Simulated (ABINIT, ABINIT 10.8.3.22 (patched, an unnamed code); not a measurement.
**A GW chain in ABINIT: BP (P6_3mc)**

Aim: the G0W0 gap of BP (P6_3mc) on LDA, step by step.

Main program and level: ABINIT 10.8.3.22 (patched build); LDA and many-body steps on it, plane waves.

**1. Starting point**

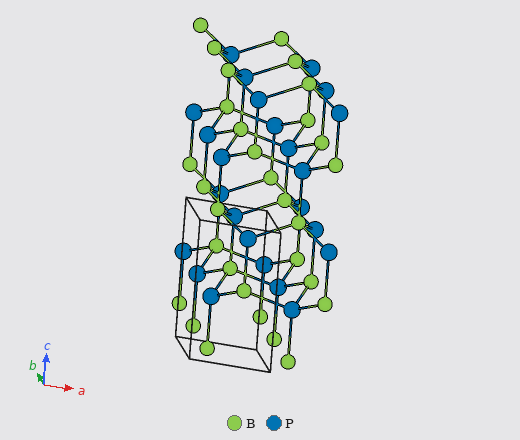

The cell as given, slightly off an axis (boron green, phosphorus blue). 2×3×2 cells are drawn. Some periodic images of atoms are drawn too.

The cell and positions are those that the Materials Project relaxed with its own functionals (PBE, PBE+U or r2SCAN), kept fixed. This is not the form that BP usually takes at ambient conditions.

**2. Ground state**

This step: ABINIT 10.8.3.22 (patched build); DFT, LDA, plane waves, norm-conserving pseudopotentials.

The ground-state density comes first.

The input, run.abi:

```
acell 3*1.0 Angstrom
rprim 
  3.188315636131 0.000000000018 0.000000000000
  -1.594157818081 2.761162336164 0.000000000000
  0.000000000000 0.000000000000 5.290073530000
ntypat 2
znucl 5 15
natom 4
typat 1 1 2 2
xred 
  0.666666666667 0.333333333333 0.500407340000
  0.333333333333 0.666666666667 0.000407340000
  0.666666666667 0.333333333333 0.874592660000
  0.333333333333 0.666666666667 0.374592660000
pp_dirpath "pseudos"
pseudos "B.upf, P.upf"
ecut 34
ngkpt 6 6 4
nshiftk 1
shiftk 0 0 0
kptopt 1
chksymbreak 0
nband 14
occopt 1
tolvrs 1e-10
nstep 60
prtwf 0
optforces 0
optstress 0
indata_prefix "in"
outdata_prefix "out"
tmpdata_prefix "tmp"
```

The run is started by

```
$ abinit run.abi > log
```

Numbers of over 12 decimals in the logs are rounded to 6 here.

What it wrote:

```text
.Version 10.8.3.22 of ABINIT. v10.8.2 released Aug 2026.

 Symmetries : space group P6_3 m c (#186); Bravais hP (primitive hexag.)
================================================================================
 Values of the parameters that define the memory need of the present run
     intxc =       0    ionmov =       0      iscf =       7    lmnmax =       6
     lnmax =       6     mgfft =      54  mpssoang =       3    mqgrid =    3001
     natom =       4  nloc_mem =       1    nspden =       1   nspinor =       1
    nsppol =       1      nsym =      12    n1xccc =    2501    ntypat =       2
    occopt =       1   xclevel =       1
-    mband =          14        mffmem =           1         mkmem =          21
       mpw =        2997          nfft =       55296          nkpt =          21
================================================================================
  Rough estimation (10% accuracy) of disk space for files :
================================================================================

--------------------------------------------------------------------------------
------------- Echo of variables that govern the present computation ------------
--------------------------------------------------------------------------------
 -outvars: echo values of preprocessed input variables --------
            acell      1.8897261259E+00  1.8897261259E+00  1.8897261259E+00 Bohr

      chksymbreak           0
             ecut      3.40000000E+01 Hartree
-          fftalg         112

              ixc       -1012
              kpt      0.00000000E+00  0.00000000E+00  0.00000000E+00
                       1.66666667E-01  0.00000000E+00  0.00000000E+00
                       3.33333333E-01  0.00000000E+00  0.00000000E+00
                       5.00000000E-01  0.00000000E+00  0.00000000E+00
                       1.66666667E-01  1.66666667E-01  0.00000000E+00
                       3.33333333E-01  1.66666667E-01  0.00000000E+00
                       3.33333333E-01  3.33333333E-01  0.00000000E+00
                       0.00000000E+00  0.00000000E+00  2.50000000E-01
                       1.66666667E-01  0.00000000E+00  2.50000000E-01
   [... 10 further rows ...]
                       3.33333333E-01  1.66666667E-01  5.00000000E-01
                       3.33333333E-01  3.33333333E-01  5.00000000E-01
         kptrlatt        6    0    0      0    6    0      0    0    4
          kptrlen      3.61502601E+01
P           mkmem          21
            natom           4
            nband          14
            ngfft          32      32      54
             nkpt          21
            nstep          60
             nsym          12
           ntypat           2
              occ      2.000000  2.000000  2.000000  2.000000  2.000000  2.000000
                       2.000000  2.000000  0.000000  0.000000  0.000000  0.000000
                       0.000000  0.000000
        optforces           0
        optstress           0
            prtwf           0
            rprim      3.1883156361E+00  1.8000000000E-11  0.0000000000E+00
[...]
spgroup         186

           tolvrs      1.00000000E-10

             xred      6.6666666667E-01  3.3333333333E-01  5.0040734000E-01
[...]
znucl        5.00000   15.00000

================================================================================

 chkinp: Checking input parameters for consistency.

================================================================================
== DATASET  1 ==================================================================
-   mpi_nproc: 1, omp_nthreads: -1 (-1 if OMP is not activated)

--- !DatasetInfo
iteration_state: {dtset: 1, }
dimensions: {natom: 4, nkpt: 21, mband: 14, nsppol: 1, nspinor: 1, nspden: 1, mpw: 2997, }
cutoff_energies: {ecut:  34.0, pawecutdg:  -1.0, }
electrons: {nelect:   1.60000000E+01, charge:   0.00000000E+00, occopt:   1.00000000E+00, tsmear:   1.00000000E-02, }

 Real(R)+Recip(G) space primitive vectors, cartesian coordinates (Bohr,Bohr^-1):
 R(1)=  6.0250434  0.0000000  0.0000000  G(1)=  0.1659739  0.0958251  0.0000000
 R(2)= -3.0125217  5.2178406  0.0000000  G(2)=  0.0000000  0.1916502  0.0000000
 R(3)=  0.0000000  0.0000000  9.9967902  G(3)=  0.0000000  0.0000000  0.1000321
 Unit cell volume ucvol=  3.1427625E+02 bohr^3
 Angles (23,13,12)=  9.00000000E+01  9.00000000E+01  1.20000000E+02 degrees

 getcut: wavevector=  0.0000  0.0000  0.0000  ngfft=  32  32  54
         ecut(hartree)=     34.000   => boxcut(ratio)=   2.02342

--- Pseudopotential description ------------------------------------------------
- B Generated using ONCVPSP code by D. R. Hamann
-  5.00000   3.00000  180309                  znucl, zion, pspdat
12 -1012 1 -1 1498                            pspcod,pspxc,lmax,lloc,mmax
     nproj     2     2     0
  pspatm : epsatm=    3.19369156
         --- l  ekb(1:nproj) -->
[...]
pspatm: atomic psp has been read  and splines computed

- P Generated using ONCVPSP code by D. R. Hamann
- 15.00000   5.00000  180309                  znucl, zion, pspdat
12 -1012 2 -1 1298                            pspcod,pspxc,lmax,lloc,mmax
     nproj     2     2     2
  pspatm : epsatm=    7.03163270
         --- l  ekb(1:nproj) -->
[...]
pspatm: atomic psp has been read  and splines computed

   3.27210376E+02                                ecore*ucvol(ha*bohr**3)
--------------------------------------------------------------------------------

_setup2: Arith. and geom. avg. npw (full set) are    2977.063    2977.047

================================================================================

--- !BeginCycle
iteration_state: {dtset: 1, }
solver: {iscf: 7, nstep: 60, nline: 4, wfoptalg: 0, }
tolerances: {tolvrs: 1.00E-10, }

     iter   Etot(hartree)      deltaE(h)  residm     vres2
 ETOT  1  -19.827156507238    -1.983E+01 5.369E-02 1.878E+02
 ETOT  2  -19.877764824119    -5.061E-02 1.977E-02 3.729E+01
 ETOT  3  -19.888714686027    -1.095E-02 2.617E-03 4.164E-01
 ETOT  4  -19.888810480977    -9.579E-05 9.838E-04 4.686E-03
 ETOT  5  -19.888810859503    -3.785E-07 1.262E-04 2.635E-05
 ETOT  6  -19.888810861572    -2.069E-09 4.007E-05 1.696E-07
 ETOT  7  -19.888810861593    -2.104E-11 3.982E-05 1.228E-09
 ETOT  8  -19.888810861593     1.421E-14 3.483E-05 1.236E-11

 At SCF step    8       vres2   =  1.24E-11 < tolvrs=  1.00E-10 =>converged.

--- !ResultsGS
iteration_state: {dtset: 1, }
comment   : Summary of ground state results
lattice_vectors:
- [  6.0250434,   0.0000000,   0.0000000, ]
- [ -3.0125217,   5.2178406,   0.0000000, ]
- [  0.0000000,   0.0000000,   9.9967902, ]
lattice_lengths: [   6.02504,    6.02504,    9.99679, ]
lattice_angles: [ 90.000,  90.000, 120.000, ] # degrees, (23, 13, 12)
lattice_volume:   3.1427625E+02
convergence: {deltae:  1.421E-14, res2:  1.236E-11, residm:  3.483E-05, diffor:  0.000E+00, }
etotal    :  -1.98888109E+01
entropy   :   0.00000000E+00
fermie    :   2.79400463E-01
cartesian_stress_tensor: null
pressure_GPa: null
xred      :
- [  6.6667E-01,   3.3333E-01,   5.0041E-01,  B]
- [  3.3333E-01,   6.6667E-01,   4.0734E-04,  B]
- [  6.6667E-01,   3.3333E-01,   8.7459E-01,  P]
- [  3.3333E-01,   6.6667E-01,   3.7459E-01,  P]
cartesian_forces: null
force_length_stats: {min: null, max: null, mean: null, }

 Integrated electronic density in atomic spheres:
 ------------------------------------------------
 Atom  Sphere_radius  Integrated_density
[...]
4        2.00000          2.93759312
================================================================================

 ----iterations are completed or convergence reached----

 Mean square residual over all n,k,spin=   21.375E-08; max=  34.828E-06
 reduced coordinates (array xred) for    4 atoms
       0.666666666667      0.333333333333      0.500407340000
       0.333333333333      0.666666666667      0.000407340000
       0.666666666667      0.333333333333      0.874592660000
       0.333333333333      0.666666666667      0.374592660000
 rms dE/dt=  0.0000E+00; max dE/dt=  0.0000E+00; dE/dt below (all hartree)
    1       0.000000000000      0.000000000000      0.000000000000
    2       0.000000000000      0.000000000000      0.000000000000
    3       0.000000000000      0.000000000000      0.000000000000
    4       0.000000000000      0.000000000000      0.000000000000

 cartesian coordinates (angstrom) at end:
    1      1.594158     0.920387     2.647192
    2     -1.033e-11     1.840775     0.00215486
    3      1.594158     0.920387     4.626659
    4     -1.033e-11     1.840775     1.981623
 length scales=  1.889726125908  1.889726125908  1.889726125908 bohr
              =  1.000000000000  1.000000000000  1.000000000000 angstroms
 prteigrs : about to open file out_EIG
 Fermi (or HOMO) energy (hartree) =   0.27940   Average Vxc (hartree)=  -0.40646
 Eigenvalues (hartree) for nkpt=  21  k points:
 kpt#   1, nband= 14, wtk=  0.00694, kpt=  0.0000  0.0000  0.0000 (reduced coord)
  -0.29922   -0.18008   -0.06422    0.20195    0.20195    0.26336    0.27940    0.27940
   0.37971    0.37971    0.39606    0.39734    0.49041    0.49041
 prteigrs : prtvol=0 or 1, do not print more k-points.

--- !EnergyTerms
iteration_state     : {dtset: 1, }
comment             : Components of total free energy in Hartree
kinetic             :  9.34439724051402E+00
hartree             :  1.27885844224502E+00
xc                  : -6.64642649999440E+00
Ewald energy        : -2.09813750347438E+01
psp_core            :  1.04115528193776E+00
local_psp           : -6.07266619318763E+00
non_local_psp       :  2.14724590163585E+00
total_energy        : -1.98888108615931E+01
total_energy_eV     : -5.41202114328073E+02
band_energy         :  4.85937099488181E-01

== END DATASET(S) ==============================================================
================================================================================

 -outvars: echo values of variables after computation  --------
           etotal     -1.9888810862E+01
            nband          14
             nkpt          21
          spgroup         186
 [... the other variables as echoed above ...]

 Calculation completed.
```

Wall time 13 s (1 MPI rank of Intel Xeon 6975P-C (Granite Rapids), shared host); peak memory 0.08 GiB.

Numbers from this step:

```
total energy               : -541.2021 eV
gap                        : 0.9249 eV
k of the valence top       : 0, 0, 0
k of the conduction bottom : 0.3333, 0.3333, 0
least direct gap           : 2.730 eV
```

The gap is indirect, with the least direct gap 1.80 eV higher.

[end of part 1 of 3]

[Paths, hosts, dates, memory and timing lines, banners, echoed tables and standing remarks are left out of the program output.]

[Logs are printed without paths, hosts, clocks, repeated set-up lines and the standing remarks that a program may print on its own settings, such as how far it seeks lower states.]

[Runs of the session that timed out or met a known fault of the program may be left out.]

[Hosts, paths, dates, database ids (printed as entryN), source tags and the programs' standing remarks are cut or masked in the printed files.]

[G0W0 gaps are taken among the corrected bands and points alone; a level outside them can change the order at an edge.]

[Where the unnamed code stands beside ABINIT at settings called matched, ABINIT's density can come from a denser mesh and the files from another edition; pairs whose starting gaps differed by over 0.03 eV were left out, so agreement reads better than it is.]
